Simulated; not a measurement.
# Elastic response of Pnnm (COD entry) AlH3, size series (96 atoms), part 2 of 3

How stiff is Pnnm (COD entry) AlH3, size series (96 atoms), and how do its levels respond to strain?

Kohn-Sham DFT, PBE, PAW (set soft_2), plane waves.

The cell: 24 Al and 72 H. The Brillouin zone is sampled at Γ only.

So far. Step 2 (Single point at the start): The r.m.s. force at the start is 0.37 eV/Å. Step 3 (Cell and atoms relaxed): The relaxation converged after 6 steps, with a largest force component of 0.0051 eV/Å.

### Step 4. Single point at the relaxed geometry

The electronic structure is read at the final geometry, in a run of its own.

input.yaml

```yaml
crystal:
  lattice:
    - [10.99402, 0.0, 0.0]
    - [0.0, 7.27994, 0.0]
    - [0.0, 0.0, 11.72451]
  atoms:
    - { symbol: Al, position: [1.0, 1.0, 0.25] }
    - { symbol: Al, position: [0.25, 0.5, 1.0] }
    - { symbol: Al, position: [0.39519, 0.08523, 1.0] }
    - { symbol: Al, position: [0.10481, 0.91477, 1.0] }
    - { symbol: Al, position: [0.35481, 0.58523, 0.25] }
    - { symbol: Al, position: [0.14519, 0.41477, 0.25] }
    [... 84 atom lines left out ...]
    - { symbol: H, position: [0.70093, 0.64034, 0.75] }
    - { symbol: H, position: [0.79907, 0.35966, 0.75] }
    - { symbol: H, position: [0.84103, 0.30395, 0.5] }
    - { symbol: H, position: [0.65897, 0.69605, 0.5] }
    - { symbol: H, position: [0.90897, 0.80395, 0.75] }
    - { symbol: H, position: [0.59103, 0.19605, 0.75] }
kpoints:
  mp_grid: { grid: [1, 1, 1] }
hamiltonian:
  xc: pbe
scf:
  occupations: { method: fixed }
output:
  forces: true
  stress: true
  populations: intrinsic
  dos:
    method: { smearing: { sigma: 0.1 } }
    de: 0.1
    projected: { site_lists: { Al: [Al], H: [H] } }
  eigenvalues: true
  write_density: true
  write_potential: true
  volumetric_format: npy
  elf: true
```

Started as:

```sh
$ dft run input.yaml --threads 4 --pin off --max-ram 8192MiB --backend cpu --events-out ev --progress --plain --runs-dir out
```

Numbers of over 12 decimals in the logs are rounded to 6 here.

What it wrote:

```text
[...]
Crystal: 96 atoms, lattice volume = 938.381 Å³
Basis set: ecut = 420 eV, 18371 PW (Γ), exchange–correlation on 150×100×160 points (8 copies of the dense FFT grid, shifted against one another)
Bands: 168, of which v1, the nominal top of the filled ones, is band 72 counted from 1 (71 counted from 0)
Symmetry: 32 space group operations
[...]
k-points: 1
[...]
SCF iter   1: F=—  HF=-14042.005923 eV  |F-HF|=—  |Δ(HF+E_count)|=         —  Δρ=2.80e-3  dr2=9.96e-2  ethr=1.77e-3  ⟨swp⟩=5.0  Hψ=598  notcnv=0  defer=92
[...]
SCF iter   6: F=-14041.986065 eV  HF=-14041.986065 eV  |F-HF|=5.91e-8  |Δ(HF+E_count)|=   2.17e-6  Δρ=2.38e-6  dr2=9.16e-8  ethr=6.94e-11  ⟨swp⟩=26.0  Hψ=2094  notcnv=0
SCF 1 converged in 6 iterations: F = -14041.986065 eV  dr2 = 9.16e-8
[...]
SCF converged after 6 iterations
Free energy (F): -14041.986065 eV
[...]
Internal energy: -14041.986065 eV  (E = F + TS)
E sigma→0 (E₀):  -14041.986065 eV
Fermi energy:    0.498086 eV
[...]
--- Forces (eV/Å), atoms counted from 1 ---
  atom   1  Al     0.00000000     0.00000000     0.00000000
  atom   2  Al    -0.00000000     0.00000000     0.00000000
  atom   3  Al    -0.00579022     0.00052101    -0.00000000
  atom   4  Al     0.00579022    -0.00052101    -0.00000000
  atom   5  Al     0.00579022     0.00052101    -0.00000000
  atom   6  Al    -0.00579022    -0.00052101    -0.00000000
  atom   7  H      0.00000000     0.00000000    -0.00000000
  atom   8  H     -0.00000000    -0.00000000    -0.00000000
  atom   9  H     -0.00004870     0.00150556    -0.00124652
  atom  10  H      0.00004870    -0.00150556    -0.00124652
  atom  11  H      0.00004870     0.00150556     0.00124652
  atom  12  H     -0.00004870    -0.00150556     0.00124652
  atom  13  H      0.00004870    -0.00150556     0.00124652
  atom  14  H     -0.00004870     0.00150556     0.00124652
[...]
atom  95  H     -0.00099501    -0.00167387    -0.00000000
  atom  96  H      0.00099501     0.00167387    -0.00000000
  max |Σ_I F_I| component: 4.77e-18 eV/Å
--- Stress (GPa, compression-positive) ---
       -0.009431       0.000000       0.000000
        0.000000      -0.016513       0.000000
        0.000000       0.000000       0.000428
  P = ⅓ Tr σ = -0.0085 GPa (-0.085 kbar)
--- Band table (eV) ---
[...]
--- intrinsic populations: 96 sites ---
  site symbol       q [e]
     0     Al      2.2501
     1     Al      2.2501
     2     Al      2.3020
[...]
95      H      1.2706
  spilling = -0.000000 (of n_electrons = 144.000000)
```

Run time: 2.5 s. Hardware: 4 threads of AMD EPYC 9R45, shared host; peak memory 0.87 GiB; 6.6 s of CPU time.

Read from the output:

```
free energy                                      : -14041.9861 eV
free energy per atom                             : -146.2707 eV/atom
SCF cycles                                       : 6
pressure                                         : -0.008505 GPa
r.m.s. force component                           : 0.00162 eV/Å
longest force                                    : 0.00581 eV/Å
Fermi energy                                     : 0.4981 eV
gap (highest filled to lowest empty level) : 3.423 eV
```

Intrinsic-atomic-orbital charges by element:

| element | coordination | atoms | mean charge (e) | spread | least | most |
| --- | --- | --- | --- | --- | --- | --- |
| Al | all | 24 | 0.715 | 0.0245 | 0.698 | 0.750 |
| H | all | 72 | -0.238 | 0.0259 | -0.275 | -0.204 |

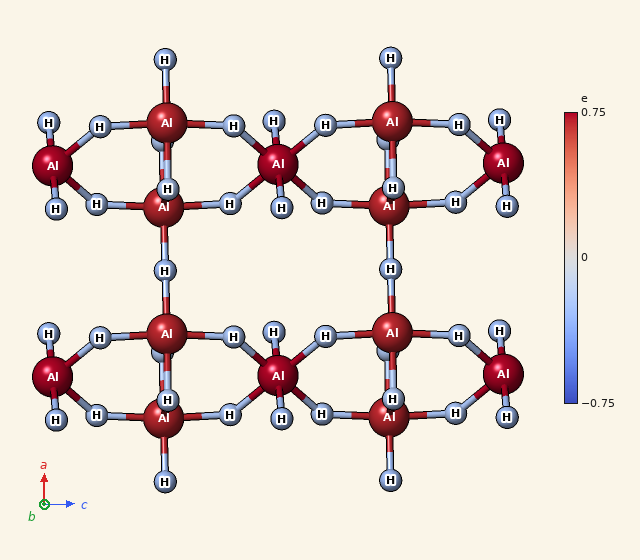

Atoms coloured by intrinsic-atomic-orbital charge. Drawn is a slice 4 Å thick, seen along the normal of the ac plane.

Density of states as counts of states in windows of 1 eV (from the Fermi level), total and the larger projections:

| from (eV) | to (eV) | total | H s | Al p | Al s |
| --- | --- | --- | --- | --- | --- |
| -10 | -9 | 0.0 | 0.0 | 0.0 | 0.0 |
| -9 | -8 | 2.1 | 1.2 | 0.0 | 0.8 |
| -8 | -7 | 13.4 | 6.4 | 2.5 | 4.3 |
| -7 | -6 | 8.4 | 4.0 | 2.0 | 2.3 |
| -6 | -5 | 10.6 | 5.6 | 2.1 | 2.9 |
| -5 | -4 | 13.4 | 6.9 | 3.7 | 2.6 |
| -4 | -3 | 35.3 | 18.8 | 14.9 | 1.2 |
| -3 | -2 | 9.8 | 6.0 | 3.5 | 0.2 |
| -2 | -1 | 35.5 | 25.5 | 8.8 | 0.9 |
| -1 | 0 | 12.1 | 10.5 | 1.0 | 0.3 |
| 0 | 1 | 3.2 | 3.1 | 0.1 | 0.0 |
| 1 | 3 | 0.0 | 0.0 | 0.0 | 0.0 |
| 3 | 4 | 12.0 | 0.9 | 4.3 | 6.5 |
| 4 | 5 | 14.1 | 1.9 | 5.0 | 6.3 |

With fixed occupations the program's Fermi level is the highest filled level; weight inside the gap is the broadening of levels at its edges.

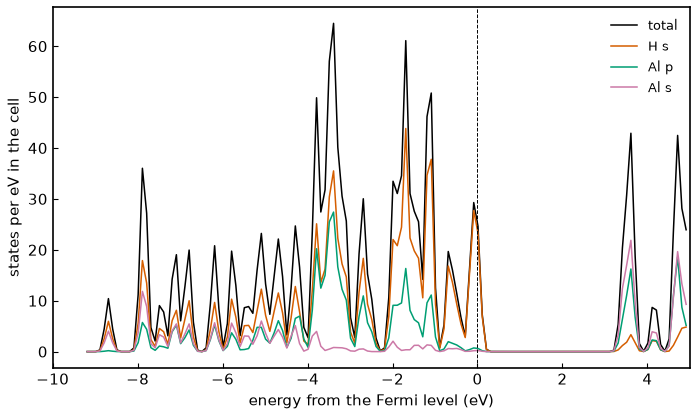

Total and projected density of states, with the broadening of the input.

The levels nearest the highest filled one (over half full), pooled over k-points and spins:

| level less the highest filled one (eV) | occupation |
| --- | --- |
| -0.660 | 2 |
| -0.461 | 2 |
| -0.126 | 2 |
| -0.126 | 2 |
| 0 | 2 |
| 0 | 2 |
| 3.42 | 0 |
| 3.46 | 0 |
| 3.60 | 0 |
| 3.60 | 0 |
| 3.63 | 0 |
| 3.63 | 0 |

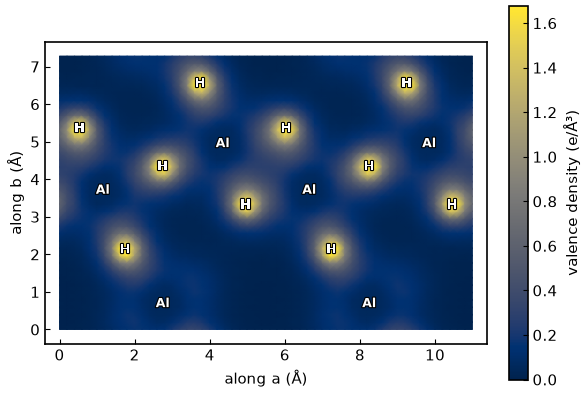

Valence density in the ab plane at fractional z = 0.000, with atoms of Al and H within 0.2 Å of it. It is the smooth field of the valence electrons, not physical close to the nuclei. The map starts off the cell's origin, so that atoms lie inside it.

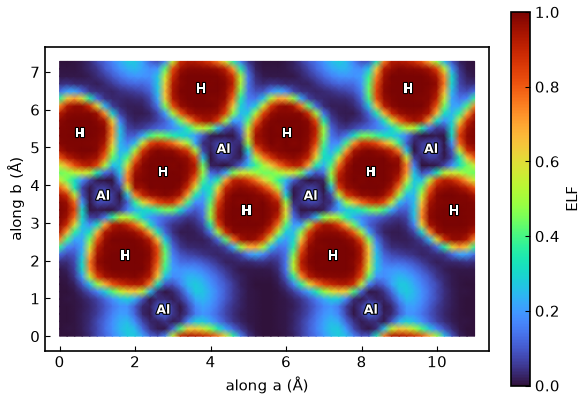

ELF in the ab plane at fractional z = 0.000, with atoms of Al and H within 0.2 Å of it. It is the smooth field of the valence electrons, not physical close to the nuclei. The map starts off the cell's origin, so that atoms lie inside it.

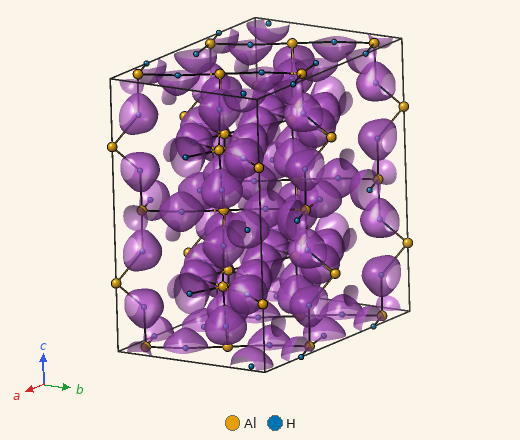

Surface of ELF = 0.85. Bonds to atoms that aren't drawn are left out.

Between filled and empty levels lie 3.42 eV at Γ alone; the mesh holds the band edges only if they fold onto it, so the gap at this level can be narrower or closed, while semilocal functionals tend to narrow gaps against experiment. Mean intrinsic-atomic-orbital charges: Al +0.72, H -0.24 e. The largest share in the top eV of filled states is H s (90 % of the projected weight), and in the lowest eV of empty states Al s (54 % of the projected weight).

### Step 5. Volume -3 %

The relaxed cell is scaled evenly and the atoms are relaxed again; the stress at the end gives one point of P(V).

input.yaml

```yaml
crystal:
  lattice:
    - [10.88296, 0.0, 0.0]
    - [0.0, 7.2064, 0.0]
    - [0.0, 0.0, 11.60607]
  atoms:
    - { symbol: Al, position: [0.0, 0.0, 0.25] }
    - { symbol: Al, position: [0.25, 0.5, 0.0] }
    - { symbol: Al, position: [0.39519, 0.08523, 0.0] }
    - { symbol: Al, position: [0.10481, 0.91477, 0.0] }
    - { symbol: Al, position: [0.35481, 0.58523, 0.25] }
    - { symbol: Al, position: [0.14519, 0.41477, 0.25] }
    [... 84 atom lines left out ...]
    - { symbol: H, position: [0.70093, 0.64034, 0.75] }
    - { symbol: H, position: [0.79907, 0.35966, 0.75] }
    - { symbol: H, position: [0.84103, 0.30395, 0.5] }
    - { symbol: H, position: [0.65897, 0.69605, 0.5] }
    - { symbol: H, position: [0.90897, 0.80395, 0.75] }
    - { symbol: H, position: [0.59103, 0.19605, 0.75] }
kpoints:
  mp_grid: { grid: [1, 1, 1] }
hamiltonian:
  xc: pbe
scf:
  occupations: { method: fixed }
output:
  forces: true
  eigenvalues: true
  stress: true
relax:
  f_tol: 0.05
  max_steps: 70
```

What it wrote:

```text
Warning: output.stress: scf.convergence.dr2_threshold = 1e-7 eV (the SCF's general default) is looser than the 9.6e-9 eV advised for a printed stress (1e-10 eV for each atom of the cell: 96). What an SCF threshold leaves in a stress goes as its square root, and in the free energy as the threshold itself, and one threshold admits the most on a small cell: [...]
[...]
Crystal: 96 atoms, lattice volume = 910.229 Å³
Basis set: ecut = 420 eV, 17767 PW (Γ), exchange–correlation on 150×100×160 points (8 copies of the dense FFT grid, shifted against one another)
Bands: 168, of which v1, the nominal top of the filled ones, is band 72 counted from 1 (71 counted from 0)
Symmetry: 32 space group operations
[...]
k-points: 1
[...]
SCF iter   1: F=—  HF=-14041.835075 eV  |F-HF|=—  |Δ(HF+E_count)|=         —  Δρ=2.87e-3  dr2=1.03e-1  ethr=1.77e-3  ⟨swp⟩=5.0  Hψ=601  notcnv=0  defer=90
[...]
SCF iter   5: F=-14041.815399 eV  HF=-14041.815396 eV  |F-HF|=2.55e-6  |Δ(HF+E_count)|=   4.12e-5  Δρ=9.63e-6  dr2=1.46e-6  ethr=2.38e-8  ⟨swp⟩=2.0  Hψ=141  notcnv=0  defer=94
SCF iter   6: F=-14041.815399 eV  HF=-14041.815399 eV  |F-HF|=6.26e-8  |Δ(HF+E_count)|=   2.84e-6  Δρ=1.76e-6  dr2=3.78e-8  ethr=1.02e-9  ⟨swp⟩=23.0  Hψ=1686  notcnv=0
SCF 1 converged in 6 iterations: F = -14041.815399 eV  dr2 = 3.78e-8
[...]
relax step   1: F+E_penalty+E_count = -14041.81539919 eV  Δ(F+E_penalty+E_count) = +0.000e0 eV  max|allowed force component| = 1.122e-1 eV/Å  Δτ_max = 0.0000 Å  (6 SCF iters, dr2 threshold 6.25e-5 eV, accepted)
[...]
SCF iter   1: F=—  HF=-14041.878554 eV  |F-HF|=—  |Δ(HF+E_count)|=         —  Δρ=2.48e-3  dr2=4.70e-2  ethr=3.13e-5  ⟨swp⟩=2.0  Hψ=398  notcnv=0  defer=94
[...]
SCF iter   4: F=—  HF=-14041.864932 eV  |F-HF|=—  |Δ(HF+E_count)|=   9.16e-4  Δρ=1.08e-5  dr2=8.13e-7  ethr=2.56e-8  ⟨swp⟩=2.0  Hψ=151  notcnv=0  defer=89
SCF iter   5: F=-14041.864932 eV  HF=-14041.864932 eV  |F-HF|=3.78e-8  |Δ(HF+E_count)|=   5.46e-7  Δρ=1.87e-6  dr2=3.46e-8  ethr=6.94e-11  ⟨swp⟩=12.0  Hψ=1159  notcnv=0
SCF 2 converged in 5 iterations: F = -14041.864932 eV  dr2 = 3.46e-8
[...]
relax step   2: F+E_penalty+E_count = -14041.86493213 eV  Δ(F+E_penalty+E_count) = -4.953e-2 eV  max|allowed force component| = 3.528e-2 eV/Å  Δτ_max = 0.0209 Å  (5 SCF iters, accepted)
SCF converged after 5 iterations
Free energy (F): -14041.864932 eV
[...]
Internal energy: -14041.864932 eV  (E = F + TS)
E sigma→0 (E₀):  -14041.864932 eV
Fermi energy:    0.690459 eV
[...]
Σ components = -14041.864932   (vs F -14041.864932, Δ=0.00e0)
--- Forces (eV/Å), atoms counted from 1 ---
  atom   1  Al     0.00000000    -0.00000000     0.00000000
  atom   2  Al     0.00000000    -0.00000000     0.00000000
  atom   3  Al    -0.03527772     0.01430073    -0.00000000
  atom   4  Al     0.03527772    -0.01430073     0.00000000
[...]
atom  96  H      0.00074331    -0.01430967    -0.00000000
  max |Σ_I F_I| component: 1.39e-17 eV/Å
--- Stress (GPa, compression-positive) ---
        1.498131       0.000000       0.000000
       -0.000000       1.260225      -0.000000
        0.000000       0.000000       1.440220
  P = ⅓ Tr σ = 1.3995 GPa (13.995 kbar)
--- Band table (eV) ---
[...]
--- Relaxed structure (2 steps of the walk, 2 accepted, 0 SCFs on fresh bases) ---
  F+E_penalty+E_count = -14041.86493213 eV   max|allowed force component| = 3.528e-2 eV/Å
  atoms:
    - { symbol: Al, position: [0, 0, 0.25] }
    - { symbol: Al, position: [0.25, 0.5, 0] }
    - { symbol: Al, position: [0.395233, 0.085670, 0] }
    - { symbol: Al, position: [0.104767, 0.914330, 0] }
[...]
- { symbol: H, position: [0.592174, 0.194781, 0.75] }
```

Run time: 2.6 s. Hardware: 4 threads; peak memory 0.86 GiB.

The program notes that the SCF threshold is loose for the stress.

The relaxation converged after 2 steps, 0.0495 eV below its start, with a largest force component of 0.035 eV/Å.

Volume -3 %: the energy stands 0.121 eV above that of the reference, at a pressure of 1.40 GPa.

### Step 6. Volume +3 %

The relaxed cell is scaled to another volume.

input.yaml, the sections that differ from step 5:

```yaml
crystal:
  lattice:
    - [11.10288, 0.0, 0.0]
    - [0.0, 7.35202, 0.0]
    - [0.0, 0.0, 11.8406]
  atoms:
    [... the 96 atom lines of step 5 ...]
# kpoints, hamiltonian, scf, output, relax: as in step 5
```

What it wrote:

```text
[...]
Crystal: 96 atoms, lattice volume = 966.532 Å³
Basis set: ecut = 420 eV, 18915 PW (Γ), exchange–correlation on 150×100×160 points (8 copies of the dense FFT grid, shifted against one another)
Bands: 168, of which v1, the nominal top of the filled ones, is band 72 counted from 1 (71 counted from 0)
Symmetry: 32 space group operations
[...]
k-points: 1
[...]
SCF iter   1: F=—  HF=-14041.849720 eV  |F-HF|=—  |Δ(HF+E_count)|=         —  Δρ=2.74e-3  dr2=9.80e-2  ethr=1.77e-3  ⟨swp⟩=5.0  Hψ=599  notcnv=0  defer=92
[...]
SCF iter   5: F=-14041.829479 eV  HF=-14041.829477 eV  |F-HF|=1.84e-6  |Δ(HF+E_count)|=   2.87e-5  Δρ=8.63e-6  dr2=1.20e-6  ethr=1.82e-8  ⟨swp⟩=2.0  Hψ=146  notcnv=0  defer=94
SCF iter   6: F=-14041.829479 eV  HF=-14041.829479 eV  |F-HF|=5.04e-8  |Δ(HF+E_count)|=   2.05e-6  Δρ=1.68e-6  dr2=4.31e-8  ethr=8.31e-10  ⟨swp⟩=16.0  Hψ=1554  notcnv=0
SCF 1 converged in 6 iterations: F = -14041.829479 eV  dr2 = 4.31e-8
[...]
relax step   1: F+E_penalty+E_count = -14041.82947912 eV  Δ(F+E_penalty+E_count) = +0.000e0 eV  max|allowed force component| = 1.050e-1 eV/Å  Δτ_max = 0.0000 Å  (6 SCF iters, dr2 threshold 6.25e-5 eV, accepted)
[...]
SCF iter   1: F=—  HF=-14041.888679 eV  |F-HF|=—  |Δ(HF+E_count)|=         —  Δρ=2.48e-3  dr2=5.17e-2  ethr=3.45e-5  ⟨swp⟩=2.0  Hψ=398  notcnv=0  defer=94
[...]
SCF iter   4: F=—  HF=-14041.872491 eV  |F-HF|=—  |Δ(HF+E_count)|=   1.99e-3  Δρ=1.18e-5  dr2=1.55e-6  ethr=2.52e-8  ⟨swp⟩=2.0  Hψ=150  notcnv=0  defer=90
SCF iter   5: F=-14041.872491 eV  HF=-14041.872491 eV  |F-HF|=1.08e-7  |Δ(HF+E_count)|=   4.59e-7  Δρ=2.83e-6  dr2=6.26e-8  ethr=6.94e-11  ⟨swp⟩=12.0  Hψ=1171  notcnv=0
SCF 2 converged in 5 iterations: F = -14041.872491 eV  dr2 = 6.26e-8
[...]
relax step   2: F+E_penalty+E_count = -14041.87249108 eV  Δ(F+E_penalty+E_count) = -4.301e-2 eV  max|allowed force component| = 3.249e-2 eV/Å  Δτ_max = 0.0225 Å  (5 SCF iters, accepted)
SCF converged after 5 iterations
Free energy (F): -14041.872491 eV
[...]
Internal energy: -14041.872491 eV  (E = F + TS)
E sigma→0 (E₀):  -14041.872491 eV
Fermi energy:    0.317406 eV
[...]
Σ components = -14041.872491   (vs F -14041.872491, Δ=0.00e0)
--- Forces (eV/Å), atoms counted from 1 ---
  atom   1  Al     0.00000000     0.00000000     0.00000000
  atom   2  Al    -0.00000000     0.00000000     0.00000000
  atom   3  Al     0.03248607    -0.01563887    -0.00000000
  atom   4  Al    -0.03248607     0.01563887     0.00000000
[...]
atom  96  H      0.00565862     0.01110952    -0.00000000
  max |Σ_I F_I| component: 2.52e-17 eV/Å
--- Stress (GPa, compression-positive) ---
       -1.270601       0.000000       0.000000
        0.000000      -1.075132       0.000000
        0.000000       0.000000      -1.224102
  P = ⅓ Tr σ = -1.1899 GPa (-11.899 kbar)
--- Band table (eV) ---
[...]
--- Relaxed structure (2 steps of the walk, 2 accepted, 0 SCFs on fresh bases) ---
  F+E_penalty+E_count = -14041.87249108 eV   max|allowed force component| = 3.249e-2 eV/Å
  atoms:
    - { symbol: Al, position: [0, 0, 0.25] }
    - { symbol: Al, position: [0.250000, 0.5, 0] }
    - { symbol: Al, position: [0.395076, 0.084797, 0] }
    - { symbol: Al, position: [0.104924, 0.915203, 0] }
[...]
- { symbol: H, position: [0.589819, 0.197391, 0.75] }
```

Wall time 2.7 s (4 threads); peak memory 0.89 GiB.

The relaxation converged after 2 steps, 0.0430 eV below its start, with a largest force component of 0.032 eV/Å.

Volume +3 %: the energy stands 0.114 eV above that of the reference, at a pressure of -1.19 GPa.

### Step 7. Volume -6 %

The relaxed cell is scaled to another volume.

Input and log are left out; they have the form of those shown for this kind of step.

Run time: 3.7 s. Hardware: 4 threads of AMD EPYC 9R45, shared host; peak memory 0.84 GiB; 13 s of CPU time.

The relaxation converged after 3 steps, 0.218 eV below its start, with a largest force component of 0.016 eV/Å.

Volume -6 %: the energy stands 0.488 eV above that of the reference, at a pressure of 2.91 GPa.

### Step 8. Volume +6 %

The relaxed cell is scaled to another volume.

Input and log are left out; they have the form of those shown for this kind of step.

It took 3.8 s on 4 threads of AMD EPYC 9R45, shared host; peak memory 0.9 GiB.

The relaxation converged after 3 steps, 0.173 eV below its start, with a largest force component of 0.0091 eV/Å.

Volume +6 %: the energy stands 0.427 eV above that of the reference, at a pressure of -2.32 GPa.

### Step 9. Volume -10 %

The relaxed cell is scaled to another volume.

Input and log are left out; they have the form of those shown for this kind of step.

It took 3.6 s on 4 threads of AMD EPYC 9R45, shared host; peak memory 0.83 GiB.

The relaxation converged after 3 steps, 0.659 eV below its start, with a largest force component of 0.027 eV/Å.

Volume -10 %: the energy stands 1.44 eV above that of the reference, at a pressure of 5.28 GPa.

(Part 2 of 3 ends here.)

[Logs are printed without paths, hosts, clocks, repeated set-up lines and the standing remarks that a program may print on its own settings, such as how far it seeks lower states.]

[Hosts, paths, dates, database ids (printed as entryN), source tags and the programs' standing remarks are cut or masked in the printed files.]
